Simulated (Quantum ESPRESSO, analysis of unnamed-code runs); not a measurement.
**LiCl (Fm-3m):H_i (+1), modes by finite differences (Quantum ESPRESSO)**

Aim: the highest vibrational modes at H_i in LiCl (Fm-3m), charge +1, from forces under small displacements. Model: a cell of 54 host atoms with 1 H put in.

Method: Quantum ESPRESSO plane-wave DFT, PBE, JTH 2.0 PBE potentials; relaxation and finite-displacement force constants of a defect supercell, in Quantum ESPRESSO 7.5.

## Step 1: The starting structure

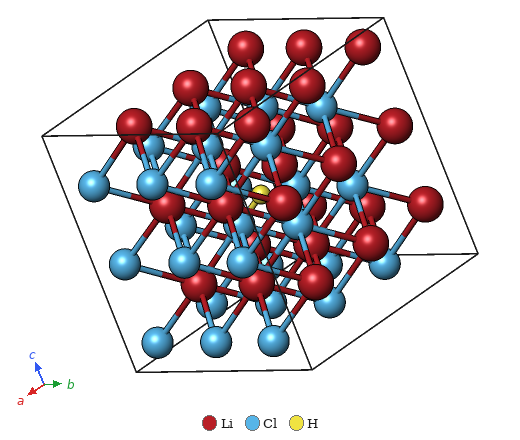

Start, viewed slightly off an axis; lithium red, chlorine blue, hydrogen yellow.

The cell holds 55 atoms: 27 Li, 27 Cl and 1 H. Its edges and angles: a = 10.911 Å, b = 10.911 Å, c = 10.911 Å, α = 60.0°, β = 60.0°, γ = 60.0°. It derives from LiCl. Nearest the centre at fractional (0.417, 0.583, 0.583): H55 at 0.03 Å, Li35 at 1.29 Å, Cl28 at 1.29 Å, Cl34 at 2.85 Å, Cl16 at 2.85 Å, Li47 at 2.86 Å, Li51 at 2.87 Å, Li29 at 2.88 Å. The cell carries charge +1.

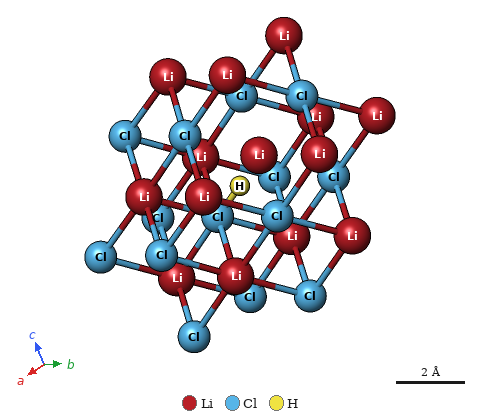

The atoms within 5 Å of the centre.

The host's cell was relaxed beforehand at this level; the supercell's shortest repeat is 10.9 Å, and it is sampled at the zone centre.

## Step 2: Relaxation

Harmonic modes want a structure without forces; the start is slightly displaced and has no symmetry.

Contents of pw.in:

```
&CONTROL
  calculation = 'relax'
  prefix = 'pwscf'
  outdir = './tmp'
  pseudo_dir = './pseudo'
  tprnfor = .true.
  disk_io = 'low'
  nstep = 90
  forc_conv_thr = 0.00047
  etot_conv_thr = 0.0001
/
&SYSTEM
  ibrav = 0
  nat = 55
  ntyp = 3
  ecutwfc = 40
  ecutrho = 240
  nbnd = 143
  occupations = 'smearing'
  smearing = 'fd'
  degauss = 0.00073499
  tot_charge = 1
  nosym = .true.
/
&ELECTRONS
  conv_thr = 6d-08
  electron_maxstep = 100
  mixing_beta = 0.5
/
&IONS
  ion_dynamics = 'bfgs'
/
ATOMIC_SPECIES
Li     6.9400 Li.GGA_PBE-JTH.UPF
Cl    35.4500 Cl.GGA_PBE-JTH.UPF
H      1.0080 H.GGA_PBE-JTH.UPF
CELL_PARAMETERS angstrom
   0.0000000000    7.7150124593    7.7150124593
   7.7150124593    0.0000000000    7.7150124593
   7.7150124593    7.7150124593    0.0000000000
ATOMIC_POSITIONS angstrom
Li     0.0000184523    0.0044811831   -0.0041120678
Cl     2.5583119422    2.5648507580    2.5567961214
Li     2.5725729738    2.5917740484   -0.0073830978
Cl     5.1340345160    5.1506892703    2.5770241249
Li     5.1449228532    5.1293846188   -0.0004387773
Cl     7.7254420072    7.6948492410    2.5648065833
Li     2.5431524787   -0.0193430661    2.5440447942
Cl     5.1398152725    2.5526591225    5.1474106049
Li     5.1456929058    2.5688668556    2.5339194241
Cl     7.7069320658    5.1426141253    5.1450412743
Li     7.6920604228    5.1361753404    2.5569930336
Cl    10.2745507204    7.7309259386    5.1312286194
Li     5.1428538139    0.0132658480    5.1345876330
Cl     7.7133369300    2.5733277819    7.7159691859
Li     7.6966366219    2.5728129232    5.1637239908
Cl    10.2634761088    5.1562323798    7.7168027696
Li    10.2770612231    5.1733478877    5.1547755352
Cl    12.8403647652    7.7161302027    7.7236628030
Li    -0.0028317319    2.5819144738    2.5706730599
Cl     2.5816795332    5.1649194784    5.1332067057
Li     2.5747178989    5.1363920259    2.5735798459
Cl     5.1255337216    7.7063229353    5.1403986999
Li     5.1568230976    7.7321907894    2.5518179029
Cl     7.7030928238   10.2963868303    5.1134553427
Li     2.5647232718    2.5702115159    5.1621968642
Cl     5.1536826980    5.1384334382    7.7094838208
Li     5.1395887085    5.1661945805    5.1369212654
Cl     7.7104572534    7.7203012953    7.7132009026
Li     7.7120531958    7.6983014521    5.1431688175
Cl    10.2800295607   10.3041751956    7.7248087868
Li     5.1429794853    2.5816965351    7.7099144160
Cl     7.7307943546    5.1432606461   10.2954340143
Li     7.6956490606    5.1485418402    7.6896893975
Cl    10.2561533448    7.7104453061   10.2731843649
Li    10.2891440709    7.7486838087    7.7025366115
Cl    12.8489949450   10.2897643382   10.2940784784
Li    -0.0026460910    5.1402526845    5.1538785838
Cl     2.5794694343    7.6995073218    7.7138247395
Li     2.5722001225    7.6991951899    5.1472392260
Cl     5.1304722923   10.3012642796    7.7179036479
Li     5.1446812368   10.2778178537    5.1415624921
Cl     7.6850462649   12.8413829867    7.7204550562
Li     2.5397423141    5.1560407673    7.6888210121
Cl     5.1546927170    7.7023300038   10.2983681453
Li     5.1453059076    7.6919599352    7.7337496905
Cl     7.7366380666   10.2856962054   10.2825745349
Li     7.7126144548   10.2720559942    7.7314912607
Cl    10.2785399000   12.8575862426   10.2747838330
Li     5.1339505430    5.1241757622   10.3055393187
Cl     7.7127011457    7.7295012835   12.8585539677
Li     7.7045964063    7.7101121804   10.2782798132
Cl    10.2868026655   10.2810542764   12.8538552730
Li    10.2660046587   10.2745805901   10.3114941422
Cl    12.8482856005   12.8425426919   12.8634139937
H      9.0219518088    7.6932020947    7.7118846315
K_POINTS gamma
```

The run is started by

```bash
$ OMP_NUM_THREADS=1 mpirun -n 4 pw.x -in pw.in > pw.out
```

The program printed:

```text
[shortened: banners, details of potentials and solvers, and blank lines are left out]
     file Li.GGA_PBE-JTH.UPF: wavefunction(s)  1S 2S 0S 2P 0P renormalized
     file Cl.GGA_PBE-JTH.UPF: wavefunction(s)  3S 0S 3P 0P renormalized
     file H.GGA_PBE-JTH.UPF: wavefunction(s)  1S 0S 0P renormalized
     gamma-point specific algorithms are used
     bravais-lattice index     =            0
     lattice parameter (alat)  =      20.6182  a.u.
     unit-cell volume          =    6197.7848 (a.u.)^3
     number of atoms/cell      =           55
     number of atomic types    =            3
     number of electrons       =       270.00
     number of Kohn-Sham states=          143
     kinetic-energy cutoff     =      40.0000  Ry
     charge density cutoff     =     240.0000  Ry
     scf convergence threshold =      6.0E-08
     mixing beta               =       0.5000
     number of iterations used =            8  plain     mixing
     energy convergence thresh.=      1.0E-04
     force convergence thresh. =      4.7E-04
     Exchange-correlation= SLA PW PBX PBC
                           (   1   4   3   4   0   0   0)
     nstep                     =           90
     crystal axes: (cart. coord. in units of alat)
               a(1) = (   0.000000   0.707107   0.707107 )
               a(2) = (   0.707107   0.000000   0.707107 )
               a(3) = (   0.707107   0.707107   0.000000 )
     PseudoPot. # 1 for Li read from file:
     Li.GGA_PBE-JTH.UPF
     Pseudo is Projector augmented-wave + core cor, Zval =  3.0
     Shape of augmentation charge: BESSEL
     PseudoPot. # 2 for Cl read from file:
     Cl.GGA_PBE-JTH.UPF
     Pseudo is Projector augmented-wave + core cor, Zval =  7.0
     Shape of augmentation charge: SINC**2
     PseudoPot. # 3 for H  read from file:
     H.GGA_PBE-JTH.UPF
     Pseudo is Projector augmented-wave + core cor, Zval =  1.0
     Shape of augmentation charge: SINC**2
     atomic species   valence    mass     pseudopotential
     Li                3.00     6.94000     Li( 1.00)
     Cl                7.00    35.45000     Cl( 1.00)
     H                 1.00     1.00800     H ( 1.00)
     No symmetry found
     site n.     atom                  positions (alat units)
         1        Li     tau(   1) = (   0.0000017   0.0004107  -0.0003769  )
         2        Cl     tau(   2) = (   0.2344779   0.2350772   0.2343389  )
         3        Li     tau(   3) = (   0.2357849   0.2375448  -0.0006767  )
         4        Cl     tau(   4) = (   0.4705515   0.4720780   0.2361929  )
[...]
number of k points=     1  Fermi-Dirac smearing, width (Ry)=  0.0007
                       cart. coord. in units 2pi/alat
        k(    1) = (   0.0000000   0.0000000   0.0000000), wk =   2.0000000
     Dense  grid:   194400 G-vectors     FFT dimensions: ( 108, 108, 108)
     Smooth grid:   106024 G-vectors     FFT dimensions: (  90,  90,  90)
     Check: negative core charge=   -0.000009
     starting charge     270.8753, renormalised to     270.0000
     Checking if some PAW data can be deallocated...
     Self-consistent Calculation
     iteration #  1     ecut=    40.00 Ry     beta= 0.50
     total energy              =   -2556.30851754 Ry
     estimated scf accuracy    <       0.96872313 Ry
     iteration #  2     ecut=    40.00 Ry     beta= 0.50
     total energy              =   -2556.46932977 Ry
     estimated scf accuracy    <       0.06089764 Ry
     iteration #  3     ecut=    40.00 Ry     beta= 0.50
     total energy              =   -2556.47847216 Ry
     estimated scf accuracy    <       0.01561642 Ry
[...]
estimated scf accuracy    <       0.00001652 Ry
     iteration #  7     ecut=    40.00 Ry     beta= 0.50
     total energy              =   -2556.46802441 Ry
     estimated scf accuracy    <       0.00000166 Ry
     iteration #  8     ecut=    40.00 Ry     beta= 0.50
     total energy              =   -2556.46802230 Ry
     estimated scf accuracy    <       0.00000046 Ry
     iteration #  9     ecut=    40.00 Ry     beta= 0.50
     End of self-consistent calculation
          k = 0.0000 0.0000 0.0000 ( 13235 PWs)   bands (ev):
   -43.4580 -42.4654 -42.2568 -42.2493 -42.1894 -42.1663 -41.6755 -41.6594
   -41.6454 -41.6076 -41.6013 -41.5990 -41.5983 -41.5979 -41.5972 -41.5959
   -41.5941 -41.5905 -41.5885 -41.5810 -41.5692 -41.5622 -41.5561 -41.5396
   -41.5350 -41.5192 -41.4931 -15.8476 -11.5398 -11.3046 -11.3038 -11.2602
[...]
the Fermi energy is     2.4318 ev
!    total energy              =   -2556.46802184 Ry
     total all-electron energy =     -2556.468022 Ry
     estimated scf accuracy    <       0.00000005 Ry
     smearing contrib. (-TS)   =       0.00000000 Ry
     internal energy E=F+TS    =   -2556.46802184 Ry
     The total energy is F=E-TS. E is the sum of the following terms:
     one-electron contribution =    -295.66448641 Ry
     hartree contribution      =     189.64435706 Ry
     xc contribution           =    -291.38912757 Ry
     ewald contribution        =    -866.17191172 Ry
     one-center paw contrib.   =   -1292.88685320 Ry
     convergence has been achieved in   9 iterations
     Forces acting on atoms (cartesian axes, Ry/au):
     atom    1 type  1   force =     0.00049144    0.00013057   -0.00026159
     atom    2 type  2   force =     0.00226663    0.00029340    0.00077499
     atom    3 type  1   force =    -0.00412261   -0.00550014    0.00003899
     atom    4 type  2   force =    -0.00033858   -0.00104083   -0.00075743
[...]
Total force =     0.280532     Total SCF correction =     0.000198
     BFGS Geometry Optimization
     Energy error            =      7.9E-02 Ry
     Gradient error          =      2.0E-01 Ry/Bohr
     number of scf cycles    =   1
     number of bfgs steps    =   0
     energy             new  =   -2556.4680218417 Ry
     new trust radius        =       0.1956906014 bohr
     new conv_thr            =       0.0000000600 Ry
ATOMIC_POSITIONS (angstrom)
Li               0.0002785125        0.0045502790       -0.0042504953
Cl               2.5595113925        2.5650060200        2.5572062311
Li               2.5703913834        2.5888634999       -0.0073624634
Cl               5.1338553449        5.1501384883        2.5766233092
[...]
Check: negative core charge=   -0.000009
     Self-consistent Calculation
[...]
k = 0.0000 0.0000 0.0000 ( 13235 PWs)   bands (ev):
[...]
the Fermi energy is     2.5754 ev
!    total energy              =   -2556.65389492 Ry
[...]
convergence has been achieved in   6 iterations
     Forces acting on atoms (cartesian axes, Ry/au):
[...]
Total force =     0.002114     Total SCF correction =     0.000022
[...]
number of scf cycles    =  61
     number of bfgs steps    =  60
     energy             old  =   -2556.6538786239 Ry
     energy             new  =   -2556.6538949193 Ry
     CASE: energy            _new < energy            _old
     new trust radius        =       0.0069035013 bohr
[...]
ATOMIC_POSITIONS (angstrom)
[...]
Self-consistent Calculation
     iteration #  1     ecut=    40.00 Ry     beta= 0.50
     total energy              =   -2556.65390652 Ry
     estimated scf accuracy    <       0.00000288 Ry
     iteration #  2     ecut=    40.00 Ry     beta= 0.50
     total energy              =   -2556.65390731 Ry
     estimated scf accuracy    <       0.00000032 Ry
     iteration #  3     ecut=    40.00 Ry     beta= 0.50
     total energy              =   -2556.65390745 Ry
     estimated scf accuracy    <       0.00000006 Ry
     iteration #  4     ecut=    40.00 Ry     beta= 0.50
     total energy              =   -2556.65390747 Ry
     estimated scf accuracy    <          7.1E-09 Ry
     iteration #  5     ecut=    40.00 Ry     beta= 0.50
     End of self-consistent calculation
          k = 0.0000 0.0000 0.0000 ( 13235 PWs)   bands (ev):
   -41.8695 -41.8606 -41.8402 -41.8273 -41.8188 -41.8140 -41.7634 -41.7418
   -41.7399 -41.7379 -41.7372 -41.7171 -41.7170 -41.7137 -41.7125 -41.6970
   -41.6940 -41.6852 -41.6843 -41.6838 -41.6834 -41.6829 -41.6823 -41.6821
   -41.6814 -41.6425 -41.6413 -12.7512 -11.8106 -11.5570 -11.2636 -11.2340
[...]
the Fermi energy is     2.5751 ev
!    total energy              =   -2556.65390747 Ry
     total all-electron energy =     -2556.653907 Ry
     estimated scf accuracy    <          4.0E-10 Ry
     smearing contrib. (-TS)   =       0.00000000 Ry
     internal energy E=F+TS    =   -2556.65390747 Ry
     The total energy is F=E-TS. E is the sum of the following terms:
     one-electron contribution =    -297.83978240 Ry
     hartree contribution      =     190.95487716 Ry
     xc contribution           =    -291.46274255 Ry
     ewald contribution        =    -865.41441219 Ry
     one-center paw contrib.   =   -1292.89184748 Ry
     convergence has been achieved in   5 iterations
     Forces acting on atoms (cartesian axes, Ry/au):
     atom    1 type  1   force =    -0.00024665    0.00005085    0.00003971
     atom    2 type  2   force =     0.00014401   -0.00011441    0.00014849
     atom    3 type  1   force =    -0.00003577    0.00016588   -0.00007781
     atom    4 type  2   force =     0.00013925   -0.00001424    0.00013681
[...]
Total force =     0.001933     Total SCF correction =     0.000036
     Energy error            =      1.3E-05 Ry
     Gradient error          =      4.6E-04 Ry/Bohr
     bfgs converged in  62 scf cycles and  61 bfgs steps
     (criteria: energy <  1.0E-04 Ry, force <  4.7E-04 Ry/Bohr)
     End of BFGS Geometry Optimization
     Final energy             =   -2556.6539074692 Ry
Begin final coordinates
ATOMIC_POSITIONS (angstrom)
Li               0.0044497139        0.0128890281       -0.0033520925
Cl               2.5592884930        2.6208057544        2.5085826676
Li               2.5551192742        2.3956716851       -0.0006054824
Cl               5.1103368614        5.1721384299        2.5097117112
[...]
End final coordinates
   JOB DONE.
```

Run time: 17 min. Hardware: 4 MPI ranks of Intel Xeon Platinum 8375C at 2.90GHz (Ice Lake), shared host; peak memory 0.83 GiB; 67 min of CPU time.

[end of part 1 of 2]

[Logs are printed without paths, hosts, clocks, repeated set-up lines and the standing remarks that a program may print on its own settings, such as how far it seeks lower states.]

[Hosts, paths, dates, database ids (printed as entryN), source tags and the programs' standing remarks are cut or masked in the printed files.]
